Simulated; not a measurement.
# BP (F-43m): V_P, q = +1, part 2 of 2

One charge state (+1) of a vacancy in BP (F-43m), run in a cell of 54 host atoms with 1 P taken out.

Plane-wave PAW DFT, r2SCAN and PBEsol; relaxation and single points of a defect supercell at fixed charge in a uniform background.

So far: Starting point; Geometry, r2SCAN.

### Step 3. Levels and charges at this geometry

Level of this step: plane-wave PAW DFT, r2SCAN; single point of a charged defect supercell on the structure relaxed with r2SCAN.

This run also reports how far each state near the gap is spread.

File qp1.point/input.yaml:

```yaml
crystal:
  checkpoint: "../qp1.relax.run"
  host: checkpoint
total_charge: 1
basis:
  ecutwfc: 500
  xc_grid: 2
hamiltonian:
  xc: r2scan
kpoints:
  mp_grid: { grid: [2, 2, 2], shift: [0.5, 0.5, 0.5] }
scf:
  occupations: { method: fixed }
  max_iter: 60
output:
  forces: true
  eigenvalues: true
  charged_corrections:
    epsilon: 9.31
    static_epsilon: 9.42
    defect_position: [0.25, 0.583333, 0.583333]
  eigenstates: { localisation: true }
  populations: true
  band_densities: [{ bands: [v1, v1] }, { bands: [c1, c1] }]
  write_density: true
  write_potential: true
  volumetric_format: npy
  elf: true
checkpoint:
  read: "../qp1.relax.run"
  write: "../qp1.point.run"
  compress: false
  write_wavefunctions: false
  write_every: 100000
```

Started as:

```bash
dft run input.yaml --threads 4 --pin off --max-ram 7536MiB --backend cpu --events-out ev --progress --plain --runs-dir out
```

Numbers of over 12 decimals in the logs are rounded to 6 here.

Log:

```text
[...]
crystal.checkpoint: the structure is that of <dir>, a `relax` run, at its step 5: its result, under r2scan at a charge of 1 e; 53 atoms read, 0 with a starting moment; crystal.structure_sha256 for this input is
[...]
Crystal: 53 atoms, lattice volume = 630.197 Å³
Basis set: ecut = 500 eV, 16049 PW (Γ), exchange–correlation on 144×144×144 points (8 copies of the dense FFT grid, shifted against one another)
Bands: 158, of which v1, the nominal top of the filled ones, is band 105 counted from 1 (104 counted from 0)
Symmetry: 1 space group operations
[...]
k-points: 4 of 8 (time reversal used)
[...]
SCF iter   1: F=—  HF=-23995.255434 eV  |F-HF|=—  |Δ(HF+E_count)|=         —  Δρ=5.82e-7  dr2=2.88e-9  dr2_τ=4.22e-11  ethr=4.36e-12  ⟨swp⟩=3.0  Hψ=1470  notcnv=0
[...]
SCF iter   2: F=-23995.255434 eV  HF=-23995.255434 eV  |F-HF|=5.09e-10  |Δ(HF+E_count)|=  8.22e-10  Δρ=3.83e-7  dr2=1.27e-9  dr2_τ=1.52e-11  ethr=1.37e-12  ⟨swp⟩=7.8  Hψ=2834  notcnv=0
SCF 1 converged in 2 iterations: F = -23995.255434 eV  dr2 = 1.27e-9
[...]
SCF converged after 2 iterations
Free energy (F): -23995.255434 eV
[...]
Internal energy: -23995.255434 eV  (E = F + TS)
E sigma→0 (E₀):  -23995.255434 eV
Fermi energy:    8.420262 eV
[...]
--- Forces (eV/Å), atoms counted from 1 ---
  atom   1  B      0.00372107    -0.00252367    -0.00397423
  atom   2  P      0.00181024    -0.00022643    -0.00118065
  [... 8 atoms left out ...]
  atom  11  P      0.00181363     0.00168892    -0.00466339
  [... 1 atom left out ...]
  atom  13  P      0.00357681     0.00086723    -0.00126870
  [... 1 atom left out ...]
  atom  15  P      0.00033351    -0.00612515     0.00084456
  atom  16  B      0.00447725    -0.00162184    -0.00272604
  [... 11 atoms left out ...]
  atom  28  B     -0.00055163     0.00151243    -0.00232920
  [... 3 atoms left out ...]
  atom  32  B     -0.00048873    -0.00385102     0.00271609
  [... 1 atom left out ...]
  atom  34  B      0.00036258     0.00098347    -0.00012770
  [... 10 atoms left out ...]
  atom  45  P     -0.00552228     0.00097952     0.00148970
  [... 1 atom left out ...]
  atom  47  P     -0.00060511     0.00426031    -0.00021260
  [... 3 atoms left out ...]
  atom  51  P     -0.00288117     0.00116927     0.00516842
  [... 2 atoms left out ...]
  max |Σ_I F_I| component: 2.34e-3 eV/Å
--- Charged-cell corrections in eV (Makov–Payne, q = +1.000 e, ε = 9.310 of the electrons, 9.420 with the ions) ---
[...]
E_corr1          = +0.260527  (monopole, q²α_M/2εL)
  F Makov-Payne    = n/a  (the rows are of the electrons' constant alone; dft place-levels tells what screens the charge)
[...]
--- Band table (eV) ---
[...]
[... further k-points left out ...]
--- Löwdin populations: 53 sites ---
  site symbol       q [e]
     0      B      3.6733
     1      P      4.2312
  [... 8 atoms left out ...]
    10      P      4.2163
  [... 1 atom left out ...]
    12      P      4.2171
  [... 1 atom left out ...]
    14      P      4.2163
    15      B      3.4929
  [... 11 atoms left out ...]
    27      B      3.4929
  [... 3 atoms left out ...]
    31      B      3.4929
  [... 1 atom left out ...]
    33      B      3.5179
  [... 10 atoms left out ...]
    44      P      4.2168
  [... 1 atom left out ...]
    46      P      4.2171
  [... 3 atoms left out ...]
    50      P      4.2171
  [... 2 atoms left out ...]
  spilling = 0.008706 (of n_electrons = 210.000000)
--- Band densities, each state counted as filled ---
  window                                       electrons  max residual (eV)  cut levels
  bands: [v1, v1]                               2.000000             2.9e-9           1
  bands: [c1, c1]                               2.000000             1.8e-5           0
```

The job ended after 21 s (4 threads of Arm Neoverse V2, shared host; peak memory 2.6 GiB).

From eigenstates.tsv, first k-point; energies on the run's zero. The participation number counts the atoms that a state is spread over, of 53; bands count from 0.

```
spin  band  energy (eV)  occupation  participation  largest share on  share
both    99        7.579        2.00           47.1               B26   0.03
both   100        7.579        2.00           47.1               B10   0.03
both   101        7.672        2.00           28.2               B16   0.09
both   102        7.729        2.00           24.1               B34   0.12
both   103        8.399        2.00           45.6                B9   0.04
both   104        8.399        2.00           45.6                B9   0.04
both   105       10.126        0.00            6.6               B34   0.37
both   106       10.515        0.00           10.8               B28   0.27
both   107       10.515        0.00           10.8               B32   0.21
both   108       10.904        0.00           45.9               B28   0.06
both   109       10.904        0.00           45.9               B16   0.05
```

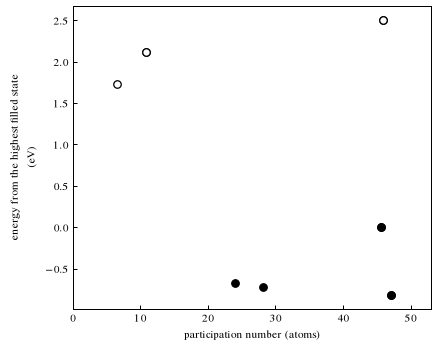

States next to the filling edge at the first k-point: energy against spread. Filled marks are occupied, open marks empty.

Under r2SCAN at the first k-point of a 2×2×2 shifted mesh, the highest filled state is spread over 46 of 53 atoms, and the lowest empty one, 1.73 eV above it, is spread over 7 of 53 atoms.

Valence electrons by atom (Löwdin), nearest atoms first, with the excess over far atoms of the same element, which can also hold differences between inequivalent host sites (the log counts sites from 0):

```
atom  distance from the centre (Å)  electrons  excess
 B34                          2.14      3.518  -0.138
 B16                          2.15      3.493  -0.163
 B32                          2.16      3.493  -0.163
 B28                          2.16      3.493  -0.163
 P15                          3.19      4.216  -0.015
 P51                          3.19      4.217  -0.015
 P45                          3.19      4.217  -0.015
 P11                          3.19      4.216  -0.015
```

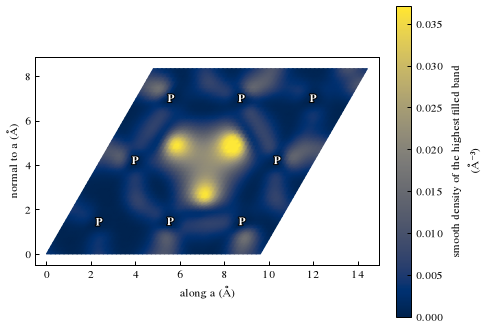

Smooth density of the highest filled band in the ac plane at fractional y = 0.583, through the centre, with atoms of P within 0.45 Å of it.

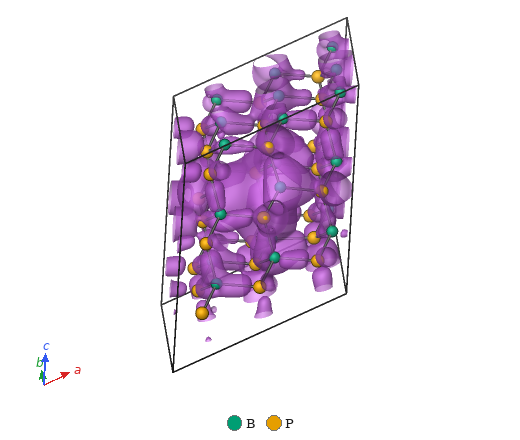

Surface of smooth density of the highest filled band = 0.0039 Å⁻³, which holds about 70 % of the integral of its size.

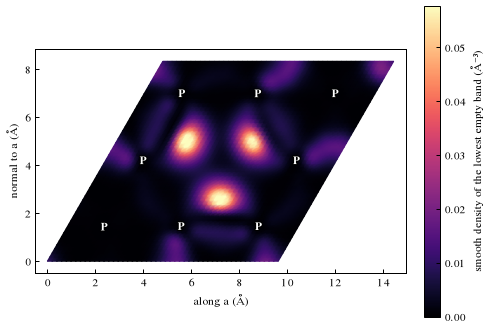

Smooth density of the lowest empty band in the ac plane at fractional y = 0.583, through the centre, with atoms of P within 0.45 Å of it.

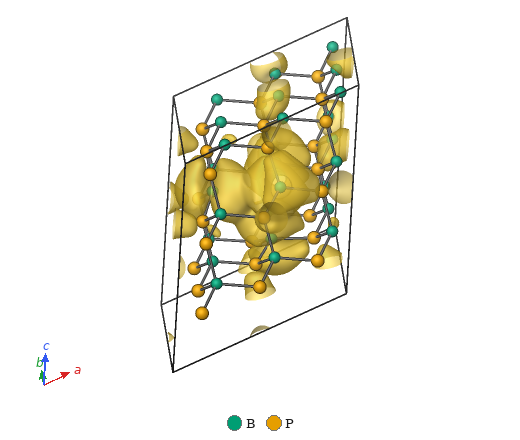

Surface of smooth density of the lowest empty band = 0.0061 Å⁻³, which holds about 70 % of the integral of its size.

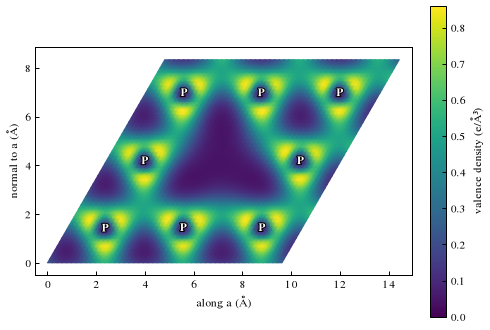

Valence density in the ac plane at fractional y = 0.583, through the centre, with atoms of P within 0.45 Å of it. It is the smooth field of the valence electrons, not physical close to the nuclei.

### Step 4. Single point on the relaxed structure, PBEsol

PBEsol on the same structure is run to see how far the result rests on the functional, though not on the errors that semilocal functionals share.

File qp1.pbesol/input.yaml:

```yaml
crystal:
  checkpoint: "../qp1.relax.run"
  host: checkpoint
total_charge: 1
basis:
  ecutwfc: 420
  xc_grid: 2
hamiltonian:
  xc: pbesol
kpoints:
  mp_grid: { grid: [2, 2, 2], shift: [0.5, 0.5, 0.5] }
scf:
  occupations: { method: fermi_dirac, width: 0.01 }
  max_iter: 60
output:
  forces: true
  eigenvalues: true
  charged_corrections:
    epsilon: 9.31
    static_epsilon: 9.42
    defect_position: [0.25, 0.583333, 0.583333]
checkpoint:
  write: "../qp1.pbesol.run"
  compress: false
  write_wavefunctions: false
  write_every: 100000
```

Log:

```text
[...]
Crystal: 53 atoms, lattice volume = 630.197 Å³
Basis set: ecut = 420 eV, 12339 PW (Γ), exchange–correlation on 144×144×144 points (8 copies of the dense FFT grid, shifted against one another)
Bands: 158, of which v1, the nominal top of the filled ones, is band 105 counted from 1 (104 counted from 0)
Symmetry: 1 space group operations
[...]
k-points: 4 of 8 (time reversal used)
[...]
SCF iter   1: F=—  HF=-23390.813706 eV  |F-HF|=—  |Δ(HF+E_count)|=         —  Δρ=6.51e-3  dr2=8.43e-1  ethr=1.77e-3  ⟨swp⟩=7.0  Hψ=3207  notcnv=0  defer=64
[...]
SCF iter   3: F=—  HF=-23390.622354 eV  |F-HF|=—  |Δ(HF+E_count)|=   2.60e-2  Δρ=1.00e-3  dr2=9.73e-3  ethr=5.04e-5  ⟨swp⟩=3.2  Hψ=700  notcnv=0  defer=46
[...]
atom   2  P      0.00027166    -0.00123394    -0.00214179
  [... 8 atoms left out ...]
  atom  11  P      0.02145411     0.02134001    -0.03240372
  [... 1 atom left out ...]
  atom  13  P      0.02630156    -0.02039783     0.01763118
  [... 1 atom left out ...]
  atom  15  P      0.02014141    -0.03372230     0.02060016
  atom  16  B     -0.01197177     0.01713564     0.01609423
  [... 11 atoms left out ...]
  atom  28  B      0.01809620    -0.01466828     0.01649611
  [... 3 atoms left out ...]
  atom  32  B      0.01813255     0.01507466    -0.01355248
  [... 1 atom left out ...]
  atom  34  B     -0.01165536    -0.01089744    -0.01195650
  [... 10 atoms left out ...]
  atom  45  P     -0.03308409    -0.01969101    -0.01928736
  [... 1 atom left out ...]
  atom  47  P      0.01816754     0.02699758    -0.02135937
  [... 3 atoms left out ...]
  atom  51  P      0.01615147    -0.02010246     0.02783498
  [... 2 atoms left out ...]
  max |Σ_I F_I| component: 1.37e-5 eV/Å
[...]
E_corr1          = +0.260527  (monopole, q²α_M/2εL)
[...]
--- Band table (eV) ---
[...]
[... further k-points left out ...]
[key lines of the parts left out:]
SCF converged after 8 iterations
Free energy (F): -23390.620671 eV
Fermi energy:    8.909591 eV
```

The job ended after 15 s (4 threads; peak memory 2.1 GiB).

In the SCF lines HF is the Harris–Foulkes energy and dr2 the Hartree energy of the density residual, in eV; the loop may stop once dr2 is under the threshold and the program's other checks hold. Hψ counts applications of the Hamiltonian.

Under PBEsol at a 2×2×2 shifted mesh the largest force component on this structure is 0.03 eV/Å. Filled and empty levels lie 1.00 eV apart, against 1.17 eV under r2SCAN at the same k-points.

From the caveats of place-levels on the r2SCAN run of this state at a 2×2×2 shifted mesh, each cut to its opening words:

- charge +1: its alignment with the host at atomic sites is doubtful: the mean over the far sites moves by -0.2165 eV from their farther parts to their nearer, more than [...]

### Step 5. Results

- charge: +1
- total moment: none, the run has no spin polarisation
- energy gained in the first finished relaxation of this state as set up: 1.99 eV, from the randomly displaced start
- largest displacement from the ideal sites (r2SCAN): 0.19 Å
- atoms nearest to the centre (r2SCAN): B 2.14, B 2.15, B 2.16, B 2.16, P 3.19, P 3.19, P 3.19, P 3.19, P 3.19, P 3.20, P 3.20, P 3.20, P 3.20, P 3.20 Å
- correction by place-levels, image charge and alignment (r2SCAN): -0.23 eV
- highest filled state at the first k-point: spread over 46 of 53 atoms
- lowest empty state at the first k-point: 1.73 eV above it, spread over 7 of 53 atoms

**Reading.** At charge +1 the cell relaxes by 1.99 eV from its start (a figure that depends in part on that start) in its first finished relaxation; after the last one (r2SCAN) atoms stand up to 0.19 Å from the ideal sites; at the first k-point the highest filled state is spread over 46 of 53 atoms and the lowest empty one lies 1.73 eV above it. place-levels (r2SCAN) holds charge +1 at 0 μB, and puts (+2/+1) at -0.17 eV (with band filling) (no change of the lowest state) and (+1/0) at 0.60 eV above the valence top, with a gap of 1.41 eV. The energy fell by 1.993 eV from the randomly displaced start; against the sites as typed, B28 ends farthest off, by 0.19 Å, once the mean shift is taken out. Against a neutral run at the same places, place-levels reads the difference in charge as narrow (1.25 Å where it is widest against the cell, wide from 1.36 Å); the carrier so read can be that of either run. Keep in mind: r2SCAN makes the gap too small and tends to spread out bound carriers.

[Logs are printed without paths, hosts, clocks, repeated set-up lines and the standing remarks that a program may print on its own settings, such as how far it seeks lower states.]

[Hosts, paths, dates, database ids (printed as entryN), source tags and the programs' standing remarks are cut or masked in the printed files.]

[A defect's name tells the site on which it was built; relaxed atoms can leave that site.]

[For some hosts the program warned that the k-mesh of the response run may be too coarse for force constants and the static dielectric constant; such warnings are not shown here.]
